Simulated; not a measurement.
# Surface and inner atoms of Sc: density of states

A free-standing slab of Sc with (100) faces, 8 atomic layers thick. Computed with PBE (a plane-wave cutoff of 420 eV and 12 × 8 × 1 k-points). Curves are smoothed (Gaussian, σ = 0.15 eV).

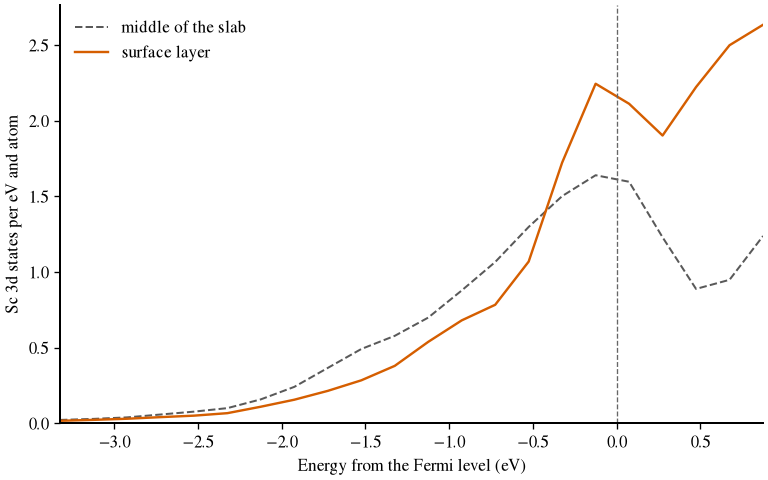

In the range drawn the filled Sc 3d states of a surface atom lie at −0.63 eV on average, those of an atom in the middle of the slab at −0.79 eV. At the Fermi level the surface atom has 2.2 Sc 3d states per eV, the inner one 1.6.

So thin a slab has no true bulk in its middle.

Measured cost: 43 s on 4 threads of AMD EPYC 7B13 (Zen 3), shared host (SCF, states at listed k-points, fields at the nuclei and DOS, PBE, Sc, 8 atoms, k-mesh 12×8×1, cutoff 420 eV).
